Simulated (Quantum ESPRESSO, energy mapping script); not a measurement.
# Spin model of NiO from collinear orders (strain in the xy plane -4 %)

How strongly do the moments of NiO couple under PBE+U (6 eV), QE, GBRV? The plan is to run several orders and fit a Heisenberg model.

Calculated with Quantum ESPRESSO 7.5; PBE with U = 6 eV on Ni d, ortho-atomic projectors; plane waves, U on orthogonalised atomic orbitals unless named otherwise, collinear spin, no spin–orbit coupling.

## Step 1: Set-up

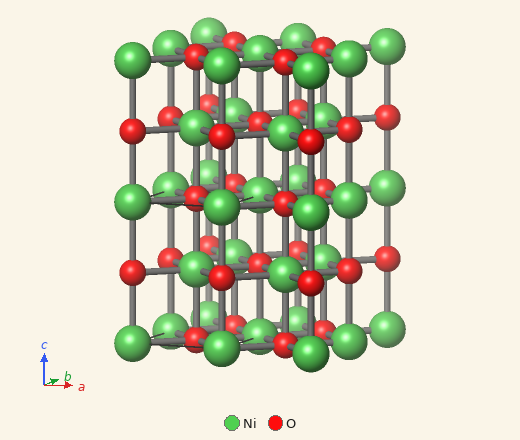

The starting structure, seen slightly off an axis (nickel green, oxygen red). 2×2×2 cells are drawn. This picture shows the conventional cell, with its axes. Some periodic images of atoms are drawn too.

This cell differs from the given one by: strain in the xy plane -4 %. Atoms follow the cell and are not relaxed.

A Hubbard U penalises fractional filling of the shell. It raises the cost of virtual hops to the neighbours, so couplings that rest on such hops usually weaken. These runs use Quantum ESPRESSO.

## Step 2: Parallel start in cell A (4 atoms)

The parallel order is the zero of energy for this cell and mesh.

The potential files are GBRV's for PBE; pw.x takes the functional from them.

pw.in

```
&control
  calculation = 'scf'
  prefix = 'pw'
  outdir = './tmp/'
  pseudo_dir = './pseudo/'
  verbosity = 'low'
/
&system
  ibrav = 0
  nat = 4
  ntyp = 2
  ecutwfc = 45
  ecutrho = 360
  nbnd = 38
  occupations = 'smearing'
  smearing = 'fd'
  degauss = 0.00367493
  nspin = 2
  starting_magnetization(1) = 0.1111
/
&electrons
  conv_thr = 1.0e-08
  electron_maxstep = 120
  mixing_beta = 0.3
  mixing_mode = 'plain'
/
ATOMIC_SPECIES
  Ni 58.6934 Ni.upf
  O 15.9990 O.upf
CELL_PARAMETERS angstrom
  0.00000000 -2.00246558 -2.08590164
  0.00000000 2.00246558 -2.08590164
  4.00493115 0.00000000 0.00000000
ATOMIC_POSITIONS crystal
  Ni 0.50000000 0.50000000 0.50000000
  Ni 0.00000000 0.00000000 0.00000000
  O 0.50000000 0.50000000 0.00000000
  O 0.00000000 0.00000000 0.50000000
K_POINTS automatic
  7 7 5 0 0 0
HUBBARD {ortho-atomic}
U Ni-3d 6
```

Launch:

```console
OMP_NUM_THREADS=1 mpirun -n 4 pw.x -nk 4 -in pw.in > pw.out
```

Output:

```text
Program PWSCF v.7.5 starts
[...]
unit-cell volume          =     225.7774 (a.u.)^3
     number of atoms/cell      =            4
[...]
number of electrons       =        48.00
     number of Kohn-Sham states=           38
     kinetic-energy cutoff     =      45.0000  Ry
     charge density cutoff     =     360.0000  Ry
     scf convergence threshold =      1.0E-08
[...]
Exchange-correlation= SLA  PW   PBE  PBE
[...]
Hubbard projectors: ortho-atomic
     Hubbard parameters of DFT+U (Dudarev formulation) in eV:
[...]
atomic species   magnetization
[...]
8 Sym. Ops., with inversion, found
[...]
number of k points=    48  Fermi-Dirac smearing, width (Ry)=  0.0037
[...]
Number of occupied Hubbard levels =   16.0000
     Atomic wfc used for Hubbard projectors are orthogonalized
[...]
iteration #  1     ecut=    45.00 Ry     beta= 0.30
[...]
Number of occupied Hubbard levels =    8.8736
     total energy              =    -736.86867094 Ry
     estimated scf accuracy    <      50.05324008 Ry
     total magnetization       =     5.50 Bohr mag/cell
     absolute magnetization    =     5.60 Bohr mag/cell
     iteration #  2     ecut=    45.00 Ry     beta= 0.30
[...]
total energy              =    -747.86864809 Ry
     estimated scf accuracy    <      18.05783598 Ry
     total magnetization       =     0.59 Bohr mag/cell
     absolute magnetization    =     0.59 Bohr mag/cell
     iteration #  3     ecut=    45.00 Ry     beta= 0.30
[...]
total energy              =    -750.42894990 Ry
     estimated scf accuracy    <       0.75855646 Ry
     total magnetization       =     4.00 Bohr mag/cell
     absolute magnetization    =     4.04 Bohr mag/cell
     iteration #  4     ecut=    45.00 Ry     beta= 0.30
[...]
total energy              =    -750.78410596 Ry
     estimated scf accuracy    <       0.38881491 Ry
     total magnetization       =     4.00 Bohr mag/cell
     absolute magnetization    =     4.02 Bohr mag/cell
     iteration #  5     ecut=    45.00 Ry     beta= 0.30
[...]
total energy              =    -750.79736212 Ry
     estimated scf accuracy    <       0.01433361 Ry
     total magnetization       =     4.00 Bohr mag/cell
     absolute magnetization    =     4.02 Bohr mag/cell
     iteration #  6     ecut=    45.00 Ry     beta= 0.30
[...]
total energy              =    -750.79970481 Ry
     estimated scf accuracy    <       0.00045893 Ry
     total magnetization       =     4.00 Bohr mag/cell
     absolute magnetization    =     4.02 Bohr mag/cell
     iteration #  7     ecut=    45.00 Ry     beta= 0.30
[...]
total energy              =    -750.79985784 Ry
     estimated scf accuracy    <       0.00020875 Ry
     total magnetization       =     4.00 Bohr mag/cell
     absolute magnetization    =     4.02 Bohr mag/cell
     iteration #  8     ecut=    45.00 Ry     beta= 0.30
[...]
total energy              =    -750.79991813 Ry
     estimated scf accuracy    <       0.00002816 Ry
     total magnetization       =     4.00 Bohr mag/cell
     absolute magnetization    =     4.03 Bohr mag/cell
     iteration #  9     ecut=    45.00 Ry     beta= 0.30
[...]
total energy              =    -750.79992239 Ry
     estimated scf accuracy    <       0.00000688 Ry
     total magnetization       =     4.00 Bohr mag/cell
     absolute magnetization    =     4.03 Bohr mag/cell
     iteration # 10     ecut=    45.00 Ry     beta= 0.30
[...]
total energy              =    -750.79992527 Ry
     estimated scf accuracy    <       0.00000016 Ry
     total magnetization       =     4.00 Bohr mag/cell
     absolute magnetization    =     4.03 Bohr mag/cell
     iteration # 11     ecut=    45.00 Ry     beta= 0.30
[...]
total energy              =    -750.79992610 Ry
     estimated scf accuracy    <       0.00000002 Ry
     total magnetization       =     4.00 Bohr mag/cell
     absolute magnetization    =     4.03 Bohr mag/cell
     iteration # 12     ecut=    45.00 Ry     beta= 0.30
[...]
Magnetic moment per site  (integrated on atomic sphere of radius R)
     atom   1 (R=0.286)  charge= 15.4609  magn=  1.7031
     atom   2 (R=0.286)  charge= 15.4604  magn=  1.7032
     atom   3 (R=0.286)  charge=  5.6092  magn=  0.2233
     atom   4 (R=0.286)  charge=  5.6094  magn=  0.2234
     End of self-consistent calculation
     =================== HUBBARD OCCUPATIONS ===================
     ------------------------ ATOM    1 ------------------------
     Tr[ns(  1)] (up, down, total) =   4.97207  3.24138  8.21346
     Atomic magnetic moment for atom   1 =   1.73069
     SPIN  1
     eigenvalues:
       0.993  0.993  0.993  0.996  0.996
     eigenvectors (columns):
      -0.000  0.000  0.000 -1.000 -0.016
[...]
-4.5269  -3.2957   7.9519   8.7559   8.8752   9.3065   9.6082   9.6404
     9.6572   9.7254  10.3782  10.3886  11.7208  12.0751  12.2921  13.1147
    13.2032  13.3487  19.2996  22.9626  27.6588  28.4037  32.1043  32.9513
    33.8369  34.2272  34.6239  36.5359  38.3418  40.5636
          k = 0.2888 0.0000 0.0000 (  1152 PWs)   bands (ev):
   -89.1548 -89.1530 -49.5592 -49.5546 -49.5269 -49.5144 -49.5134 -49.5071
    -4.0577  -3.5684   7.3618   7.7582   9.1125   9.4064   9.4113   9.5356
[...]
32.6969  33.0212  33.5271  33.7164  42.6226  43.1200
          k = 0.0000 0.1031-0.0990 (  1136 PWs)   bands (ev):
[...]
34.0260  34.2306  35.6332  36.8427  37.3028  39.5748
          k = 0.1444 0.1031-0.0990 (  1145 PWs)   bands (ev):
[...]
33.9787  34.2946  34.6929  36.9710  37.9447  39.1434
          k = 0.2888 0.1031-0.0990 (  1149 PWs)   bands (ev):
[...]
32.5717  32.8390  34.5680  35.4100  40.6755  41.8558
          k = 0.0000 0.2063-0.1980 (  1144 PWs)   bands (ev):
[...]
32.4693  34.1911  35.8643  36.2721  39.2941  40.5114
          k = 0.1444 0.2063-0.1980 (  1154 PWs)   bands (ev):
[...]
32.2033  33.1274  36.2829  37.6201  38.4448  40.0596
          k = 0.2888 0.2063-0.1980 (  1152 PWs)   bands (ev):
[...]
31.5124  31.9995  37.1624  37.7190  39.4925  41.2508
          k = 0.0000 0.3094-0.2970 (  1145 PWs)   bands (ev):
[...]
31.9314  32.3988  37.4302  38.8264  39.1975  41.5851
          k = 0.1444 0.3094-0.2970 (  1148 PWs)   bands (ev):
[...]
k = 0.2888 0.3094-0.2970 (  1155 PWs)   bands (ev):
[...]
k = 0.0000-0.0000-0.1980 (  1129 PWs)   bands (ev):
[...]
k = 0.1444-0.0000-0.1980 (  1145 PWs)   bands (ev):
[...]
k = 0.2888-0.0000-0.1980 (  1149 PWs)   bands (ev):
[...]
k = 0.0000 0.1031-0.2970 (  1144 PWs)   bands (ev):
[...]
[... cut ...]
[...]
k = 0.1444 0.2063-0.3961 (  1148 PWs)   bands (ev):
[...]
k = 0.2888 0.2063-0.3961 (  1149 PWs)   bands (ev):
[...]
k = 0.0000-0.4126 0.1980 (  1148 PWs)   bands (ev):
[...]
k = 0.1444-0.4126 0.1980 (  1152 PWs)   bands (ev):
[...]
k = 0.2888-0.4126 0.1980 (  1157 PWs)   bands (ev):
[...]
k = 0.0000-0.3094 0.0990 (  1150 PWs)   bands (ev):
[...]
k = 0.1444-0.3094 0.0990 (  1155 PWs)   bands (ev):
[...]
k = 0.2888-0.3094 0.0990 (  1159 PWs)   bands (ev):
[...]
k = 0.0000-0.2063 0.0000 (  1148 PWs)   bands (ev):
[...]
k = 0.1444-0.2063 0.0000 (  1151 PWs)   bands (ev):
[...]
k = 0.2888-0.2063 0.0000 (  1151 PWs)   bands (ev):
[...]
k = 0.0000-0.0000-0.3961 (  1152 PWs)   bands (ev):
[...]
k = 0.1444-0.0000-0.3961 (  1150 PWs)   bands (ev):
[...]
k = 0.2888-0.0000-0.3961 (  1142 PWs)   bands (ev):
[...]
k = 0.0000 0.1031-0.4951 (  1160 PWs)   bands (ev):
[...]
k = 0.1444 0.1031-0.4951 (  1161 PWs)   bands (ev):
[...]
k = 0.2888 0.1031-0.4951 (  1149 PWs)   bands (ev):
[...]
k = 0.0000-0.5157 0.0990 (  1162 PWs)   bands (ev):
[...]
k = 0.1444-0.5157 0.0990 (  1156 PWs)   bands (ev):
[...]
k = 0.2888-0.5157 0.0990 (  1154 PWs)   bands (ev):
[...]
k = 0.0000-0.4126-0.0000 (  1154 PWs)   bands (ev):
[...]
k = 0.1444-0.4126-0.0000 (  1146 PWs)   bands (ev):
[...]
k = 0.2888-0.4126-0.0000 (  1162 PWs)   bands (ev):
[...]
k = 0.0000-0.0000-0.5941 (  1156 PWs)   bands (ev):
[...]
k = 0.1444-0.0000-0.5941 (  1156 PWs)   bands (ev):
[...]
33.5214  33.6038  34.8366  35.6071  44.4030  45.2107
          k = 0.2888-0.0000-0.5941 (  1154 PWs)   bands (ev):
[...]
31.8098  31.9634  37.4990  38.2199  41.1136  41.4047
          k = 0.0000-0.6188 0.0000 (  1164 PWs)   bands (ev):
[...]
33.4970  33.9735  34.3392  35.1376  46.5400  46.8912
          k = 0.1444-0.6188 0.0000 (  1162 PWs)   bands (ev):
[...]
18.5835  18.7882  24.1052  24.2993  27.3433  27.8541  28.1117  28.3100
    33.4932  33.8925  34.7896  35.5091  44.7675  45.1793
          k = 0.2888-0.6188 0.0000 (  1149 PWs)   bands (ev):
   -86.7451 -86.7449 -47.2500 -47.2421 -47.2029 -47.1959 -47.1832 -47.1804
    -2.3365  -2.3306   8.8706   9.0286   9.0444   9.3212  11.0643  11.2090
    12.0144  12.1049  12.6071  12.6684  12.8273  12.9642  18.3104  18.4298
    19.0227  19.0851  25.7307  25.8759  27.1926  27.3711  27.4032  27.4676
    31.8907  32.1097  37.5816  38.1632  41.0633  41.5716
     the Fermi energy is    16.4660 ev
!    total energy              =    -750.79992688 Ry
     estimated scf accuracy    <          7.2E-09 Ry
     smearing contrib. (-TS)   =      -0.00000000 Ry
     internal energy E=F+TS    =    -750.79992688 Ry
     The total energy is F=E-TS. E is the sum of the following terms:
     one-electron contribution =    -411.05310144 Ry
     hartree contribution      =     237.76062503 Ry
     xc contribution           =     -86.17916221 Ry
     ewald contribution        =    -491.45980904 Ry
     Hubbard energy            =       0.13152078 Ry
     total magnetization       =     4.00 Bohr mag/cell
     absolute magnetization    =     4.03 Bohr mag/cell
     convergence has been achieved in  12 iterations
=------------------------------------------------------------------------------=
   JOB DONE.
=------------------------------------------------------------------------------=
```

Run time: 19 s. Hardware: 4 MPI ranks of Arm Neoverse V2, shared host; peak memory 0.41 GiB.

Spin moment in the sphere by atom:

```
atom  spin moment in the sphere (μB)
 Ni1                            1.70
 Ni2                            1.70
  O3                            0.22
  O4                            0.22
```

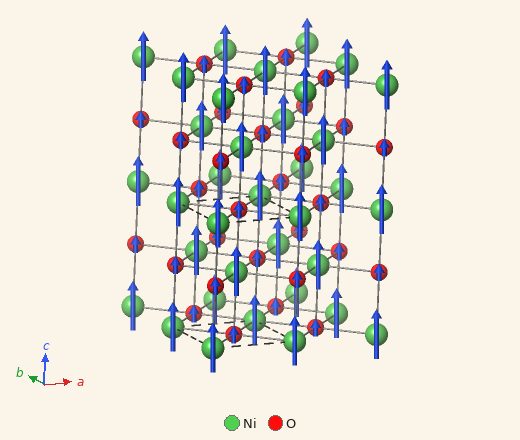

Spin moment in the sphere as arrows, the longest 1.70 μB. Up and down stand for the sign. Arrows give size and sign along the axis of quantisation, drawn up and down the page. Each arrow also spans its atom, so small moments look longer than they are. 2×2×2 cells are drawn. Some periodic images of atoms are drawn too.

The run ends ferromagnetic.

## Step 3: Run 2 (compensated +−; cell A, 4 atoms)

This order reverses 4 of the 4 neighbours at 2.83 Å, 4 of the 8 neighbours at 2.89 Å and 0 of the 4 neighbours at 4.00 Å, counted for an average magnetic atom.

pw.in: that of step 2 with these lines changed.

```diff
@@ -10,6 +10,6 @@
   nat = 4
-  ntyp = 2
+  ntyp = 3
   ecutwfc = 45
   ecutrho = 360
-  nbnd = 38
+  nbnd = 36
   occupations = 'smearing'
@@ -19,2 +19,3 @@
   starting_magnetization(1) = 0.1111
+  starting_magnetization(2) = -0.1111
 /
@@ -27,3 +28,4 @@
 ATOMIC_SPECIES
-  Ni 58.6934 Ni.upf
+  Ni1 58.6934 Ni.upf
+  Ni2 58.6934 Ni.upf
   O 15.9990 O.upf
@@ -34,4 +36,4 @@
 ATOMIC_POSITIONS crystal
-  Ni 0.50000000 0.50000000 0.50000000
-  Ni 0.00000000 0.00000000 0.00000000
+  Ni1 0.50000000 0.50000000 0.50000000
+  Ni2 0.00000000 0.00000000 0.00000000
   O 0.50000000 0.50000000 0.00000000
@@ -41,2 +43,3 @@
 HUBBARD {ortho-atomic}
-U Ni-3d 6
+U Ni1-3d 6
+U Ni2-3d 6
```

Output:

```text
[banner, memory and clock lines left out]
Program PWSCF v.7.5 starts
[...]
unit-cell volume          =     225.7774 (a.u.)^3
     number of atoms/cell      =            4
[...]
number of electrons       =        48.00
     number of Kohn-Sham states=           36
     kinetic-energy cutoff     =      45.0000  Ry
     charge density cutoff     =     360.0000  Ry
     scf convergence threshold =      1.0E-08
[...]
Exchange-correlation= SLA  PW   PBE  PBE
[...]
Hubbard projectors: ortho-atomic
     Hubbard parameters of DFT+U (Dudarev formulation) in eV:
[...]
atomic species   magnetization
[...]
8 Sym. Ops., with inversion, found
[...]
number of k points=    48  Fermi-Dirac smearing, width (Ry)=  0.0037
[...]
Number of occupied Hubbard levels =   16.0000
     Atomic wfc used for Hubbard projectors are orthogonalized
[...]
iteration #  1     ecut=    45.00 Ry     beta= 0.30
[...]
Number of occupied Hubbard levels =    8.8278
     total energy              =    -736.57418980 Ry
     estimated scf accuracy    <      50.60289076 Ry
     total magnetization       =     0.00 Bohr mag/cell
     absolute magnetization    =     5.21 Bohr mag/cell
     iteration #  2     ecut=    45.00 Ry     beta= 0.30
[...]
total energy              =    -747.83850037 Ry
     estimated scf accuracy    <      18.57190617 Ry
     total magnetization       =     0.00 Bohr mag/cell
     absolute magnetization    =     0.39 Bohr mag/cell
     iteration #  3     ecut=    45.00 Ry     beta= 0.30
[...]
total energy              =    -750.42695342 Ry
     estimated scf accuracy    <       0.77101387 Ry
     total magnetization       =     0.00 Bohr mag/cell
     absolute magnetization    =     3.82 Bohr mag/cell
[...]
total energy              =    -750.79823104 Ry
[...]
iteration # 11     ecut=    45.00 Ry     beta= 0.30
[...]
total energy              =    -750.79823195 Ry
     estimated scf accuracy    <       0.00000008 Ry
     total magnetization       =     0.00 Bohr mag/cell
     absolute magnetization    =     3.80 Bohr mag/cell
     iteration # 12     ecut=    45.00 Ry     beta= 0.30
[...]
Magnetic moment per site  (integrated on atomic sphere of radius R)
     atom   1 (R=0.286)  charge= 15.4577  magn=  1.7108
     atom   2 (R=0.286)  charge= 15.4572  magn= -1.7109
     atom   3 (R=0.286)  charge=  5.6113  magn= -0.0780
[...]
eigenvalues:
[...]
eigenvectors (columns):
[...]
occupation matrix ns (before diag.):
[...]
0.000  0.000  0.000  0.996 -0.000
       0.000  0.000  0.000 -0.000  0.993
     Number of occupied Hubbard levels =   16.4140
 ------ SPIN UP ------------
          k = 0.0000 0.0000 0.0000 (  1141 PWs)   bands (ev):
   -89.1920 -86.7760 -49.5934 -49.5589 -49.5468 -47.2528 -47.2162 -47.2043
    -4.5272  -2.7913   8.9118   9.0483   9.4246   9.9448  10.0400  10.0426
    10.6466  11.6886  11.7646  11.8479  12.0160  13.4031  13.4130  13.5492
[...]
34.2539  35.5930  35.6421  35.6484
          k = 0.1444 0.0000 0.0000 (  1154 PWs)   bands (ev):
[...]
34.0262  34.4295  34.8177  36.8477
          k = 0.2888 0.0000 0.0000 (  1152 PWs)   bands (ev):
[...]
32.8517  33.2567  33.6770  33.9279
          k = 0.0000 0.1031-0.0990 (  1136 PWs)   bands (ev):
[...]
k = 0.1444 0.1031-0.0990 (  1145 PWs)   bands (ev):
[...]
k = 0.2888 0.1031-0.0990 (  1149 PWs)   bands (ev):
[...]
k = 0.0000-0.0000-0.1980 (  1129 PWs)   bands (ev):
[...]
k = 0.1444-0.0000-0.1980 (  1145 PWs)   bands (ev):
[...]
k = 0.2888-0.0000-0.1980 (  1149 PWs)   bands (ev):
[...]
[... cut ...]
[...]
k = 0.0000-0.4126 0.1980 (  1148 PWs)   bands (ev):
[...]
k = 0.1444-0.4126 0.1980 (  1152 PWs)   bands (ev):
[...]
k = 0.2888-0.4126 0.1980 (  1157 PWs)   bands (ev):
[...]
k = 0.1444 0.1031-0.4951 (  1161 PWs)   bands (ev):
[...]
k = 0.2888 0.1031-0.4951 (  1149 PWs)   bands (ev):
[...]
k = 0.1444-0.0000-0.5941 (  1156 PWs)   bands (ev):
[...]
k = 0.2888-0.0000-0.5941 (  1154 PWs)   bands (ev):
[...]
k = 0.1444-0.6188 0.0000 (  1162 PWs)   bands (ev):
[...]
33.2315  33.7152  34.5691  35.2973
          k = 0.2888-0.6188 0.0000 (  1149 PWs)   bands (ev):
[...]
10.7860  10.9981  11.6018  11.7917  12.4573  12.6205  12.6714  13.7296
    18.3653  19.0360  25.2026  25.7482  27.0107  27.2056  27.2121  27.2899
    31.6072  31.9475  37.3883  37.9724
     the Fermi energy is    16.6189 ev
!    total energy              =    -750.79823274 Ry
     estimated scf accuracy    <          9.6E-09 Ry
     smearing contrib. (-TS)   =      -0.00000000 Ry
     internal energy E=F+TS    =    -750.79823274 Ry
     The total energy is F=E-TS. E is the sum of the following terms:
     one-electron contribution =    -410.99234001 Ry
     hartree contribution      =     237.69914798 Ry
     xc contribution           =     -86.17445816 Ry
     ewald contribution        =    -491.45980904 Ry
     Hubbard energy            =       0.12922650 Ry
     total magnetization       =     0.00 Bohr mag/cell
     absolute magnetization    =     3.80 Bohr mag/cell
     convergence has been achieved in  12 iterations
```

Run time: 18 s. Hardware: 4 MPI ranks; peak memory 0.41 GiB.

Spin moment in the sphere by atom:

```
atom  spin moment in the sphere (μB)
 Ni1                            1.71
 Ni2                           -1.71
  O3                           -0.08
  O4                            0.08
```

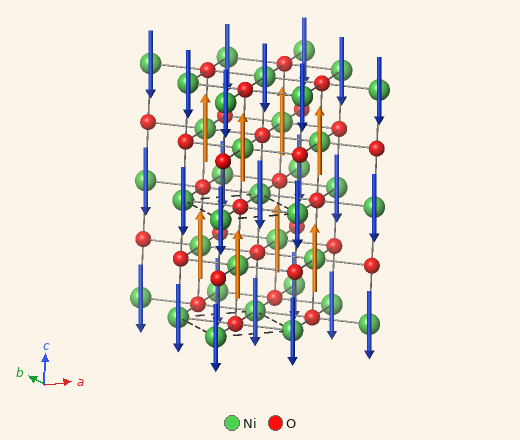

Spin moment in the sphere as arrows, the longest 1.71 μB. Up and down stand for the sign. Arrows give size and sign along the axis of quantisation, drawn up and down the page. The two directions have two colours. 2×2×2 cells are drawn. Some periodic images of atoms are drawn too.

The run ends antiferromagnetic, 11.53 meV a magnetic atom above the parallel order of its cell.

## Step 4: Parallel start in cell B (4 atoms)

A new cell needs its own zero of energy.

This run holds the same structure in another cell (c 4.005 → 5.042 Å, α 90.0 → 71.2°, β 90.0 → 71.2°, γ 87.7 → 58.6°).

pw.in

```
&control
  calculation = 'scf'
  prefix = 'pw'
  outdir = './tmp/'
  pseudo_dir = './pseudo/'
  verbosity = 'low'
/
&system
  ibrav = 0
  nat = 4
  ntyp = 2
  ecutwfc = 45
  ecutrho = 360
  nbnd = 38
  occupations = 'smearing'
  smearing = 'fd'
  degauss = 0.00367493
  nspin = 2
  starting_magnetization(1) = 0.1111
/
&electrons
  conv_thr = 1.0e-08
  electron_maxstep = 120
  mixing_beta = 0.3
  mixing_mode = 'plain'
/
ATOMIC_SPECIES
  Ni 58.6934 Ni.upf
  O 15.9990 O.upf
CELL_PARAMETERS angstrom
  0.00000000 -2.00246558 -2.08590164
  -2.00246558 0.00000000 -2.08590164
  2.00246558 2.00246558 -4.17180328
ATOMIC_POSITIONS crystal
  Ni 0.50000000 0.50000000 0.50000000
  Ni 0.00000000 0.00000000 0.00000000
  O 0.75000000 0.75000000 0.75000000
  O 0.25000000 0.25000000 0.25000000
K_POINTS automatic
  8 8 8 0 0 0
HUBBARD {ortho-atomic}
U Ni-3d 6
```

Output:

```text
[banner, memory and clock lines left out]
Program PWSCF v.7.5 starts
[...]
unit-cell volume          =     225.7774 (a.u.)^3
     number of atoms/cell      =            4
[...]
number of electrons       =        48.00
     number of Kohn-Sham states=           38
     kinetic-energy cutoff     =      45.0000  Ry
     charge density cutoff     =     360.0000  Ry
[...]
The total energy is F=E-TS. E is the sum of the following terms:
     one-electron contribution =    -411.05334326 Ry
     hartree contribution      =     237.76064222 Ry
     xc contribution           =     -86.17902275 Ry
     ewald contribution        =    -491.45980864 Ry
     Hubbard energy            =       0.13157965 Ry
     total magnetization       =     4.00 Bohr mag/cell
     absolute magnetization    =     4.03 Bohr mag/cell
     convergence has been achieved in  13 iterations
[key lines of the parts left out:]
!    total energy              =    -750.79995277 Ry
the Fermi energy is    16.5295 ev
```

The job ended after 64 s (4 MPI ranks; peak memory 0.59 GiB; 4.3 min of CPU time).

The run ends ferromagnetic. For each magnetic atom its energy differs from the parallel run of the first cell by -0.18 meV, an error that one common reference would have brought in.

[end of part 1 of 2]

[Logs and program files are shortened in this print: banners, set-up blocks, solver, clock and traceback lines can be left out without a mark of their own.]

[Logs are printed without paths, hosts, clocks, repeated set-up lines and the standing remarks that a program may print on its own settings, such as how far it seeks lower states.]

[Hosts, paths, dates, database ids (printed as entryN), source tags and the programs' standing remarks are cut or masked in the printed files.]

[Where a cell is said to come from a database of computed structures, the database is the Materials Project.]
